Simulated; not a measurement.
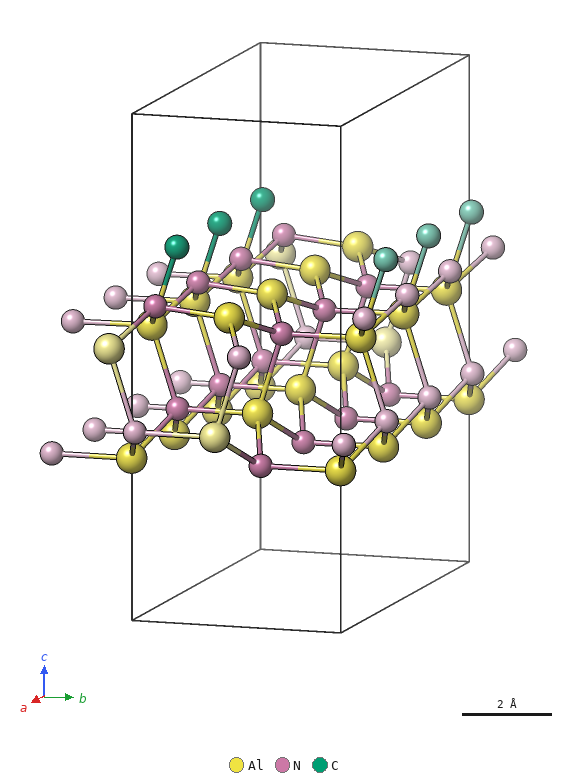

Figure 1. The starting structure (ball-and-stick view of the 3 × 1 repeat of the cell, with the vacuum cut short, seen slightly off an axis; neighbours outside the cell are drawn fainter). An atom can appear more than once, as a periodic image.

Run report: Al4CN4, geometry relaxation (part 1 of 5)

Al4CN4 (slab, 9 atoms in the cell), computed with DFT LDA, scalar-relativistic, plane waves, PAW, PAW set soft_1, spin-polarised.

The structure derives from an entry of the Crystallography Open Database. The input holds or restrains some coordinates. Forces given for the steps count only the free coordinates.

### The input
```yaml
crystal:
  lattice:
    - [3.0886572979, 0.0, 0.0]
    - [0.0, 4.9430255631, 0.0]
    - [0.0, 0.0, 19.003915434]
  atoms:
    - { symbol: Al, position: [0.0, 0.9984939568, 0.2104829404] }
    - { symbol: "N", position: [0.0, 0.6165060432, 0.2104829404] }
    - { symbol: Al, position: [0.5, 0.4984939568, 0.2574005645] }
    - { symbol: "N", position: [0.5, 0.1165060432, 0.2574005645] }
    - { symbol: Al, position: [0.5, 0.9929021015, 0.3562167231] }
    - { symbol: "N", position: [0.5, 0.6149997366, 0.3550637855] }
    - { symbol: Al, position: [0.0, 0.4656985153, 0.3862255924] }
    - { symbol: "N", position: [0.0, 0.1126057703, 0.3948615463] }
    - { symbol: C, position: [0.5, 0.1126057703, 0.4517175491], spin: 2.0 }
basis:
  ecutwfc: 420
kpoints:
  mp_grid: { grid: [9, 6, 1] }
hamiltonian:
  xc: lda
  pseudopotentials: { kind: paw, paw: { folder: soft_1 } }
scf:
  occupations: { method: gaussian, width: 0.05 }
output:
  forces: true
  eigenvalues: true
  populations: true
  write_density: true
  write_potential: true
  elf: true
  volumetric_format: npy
magnetization:
  spin_polarized: true
relax:
  adjacent_minimum: "off"
  f_tol: 0.025
  max_steps: 16
  constraints: [{ sites: [0, 1, 2, 3, 4, 5, 6, 7] }, { sites: [8], fix: xy }]
efield:
  axis: 3
  dipole_correction: true
  ramp_width: 0.04
```

Machine: 2 threads of Intel Xeon @ 2.50GHz (Skylake/Cascade Lake), 192 GiB of memory available, shared host.

Launched with:
```bash
dft run input.yaml --threads 2 --pin off --max-ram 6144MiB --backend cpu --events-out ev --progress --plain --runs-dir out
```

### The program's output
```
Warning: [file] the record states the generating functional pbe (its physics header spells it `PBE`), which answers neither for hamiltonian.xc's functional nor for the lda family's — results may be inconsistent (PPs are generated against a specific XC)
Warning: [file] the record states the generating functional pbe (its physics header spells it `PBE`), which answers neither for hamiltonian.xc's functional nor for the lda family's — results may be inconsistent (PPs are generated against a specific XC)
Warning: [file] the record states the generating functional pbe (its physics header spells it `PBE`), which answers neither for hamiltonian.xc's functional nor for the lda family's — results may be inconsistent (PPs are generated against a specific XC)
Engine: dft, x86_64-unknown-linux-gnu
Pseudopotentials: kind: paw
Pseudopotential: Al, paw, valence charge 3, recommended cutoff 420 eV (normal), [file]
Pseudopotential: N, paw, valence charge 5, recommended cutoff 420 eV (normal), [file]
Pseudopotential: C, paw, valence charge 4, recommended cutoff 420 eV (normal), [file]
Functional definition: SPW92
  exchange = slater_x
  correlation = pw_c
Crystal: 9 atoms, lattice volume = 290.139 Å³
Basis set: ecut = 420 eV, 5657 PW (Γ)
Bands: 28, of which v1, the nominal top of the filled ones, is band 18 counted from 1 (17 counted from 0)
Symmetry: 2 space group operations
k-points: 20 of 54 (time reversal used)
Non-local potential: Al, projectors of the file, l = 0: 2, l = 1: 2, l = 2: 1
Non-local potential: N, projectors of the file, l = 0: 2, l = 1: 2, l = 2: 1
Non-local potential: C, projectors of the file, l = 0: 2, l = 1: 2, l = 2: 1
PAW form: soft (Blöchl's): semilocal exchange-correlation on the pseudo side does not see the compensation charge
PAW frozen core: Al, regenerated for the run's functional, and the local potential with it (the file was generated under x = pbe(κ = 0.804, μ = 0.2195149727645171), c = pbe(β = 0.06672455060314922))
PAW frozen core: N, regenerated for the run's functional, and the local potential with it (the file was generated under x = pbe(κ = 0.804, μ = 0.2195149727645171), c = pbe(β = 0.06672455060314922))
PAW frozen core: C, regenerated for the run's functional, and the local potential with it (the file was generated under x = pbe(κ = 0.804, μ = 0.2195149727645171), c = pbe(β = 0.06672455060314922))
PAW one-centre angular grid: Al, 110 points (default); XC on 64 Gauss nodes
PAW one-centre angular grid: N, 110 points (default); XC on 64 Gauss nodes
PAW one-centre angular grid: C, 110 points (default); XC on 64 Gauss nodes
Initial density: superposition of atomic densities (neutral atoms: chi_scale 0, normalization atom)
Starting moments: Σ|m| = 2 μB on 1 of 9 sites
Initial wavefunctions: pseudopotential atomic-orbital guess
Functional: x = slater, c = lda
```

The LDA relaxation behind this (9 atoms in its input) took 4.9 min on 2 threads of Intel Xeon Platinum 8259CL (Skylake/Cascade Lake). The machine was shared with other jobs. The program was a development build.
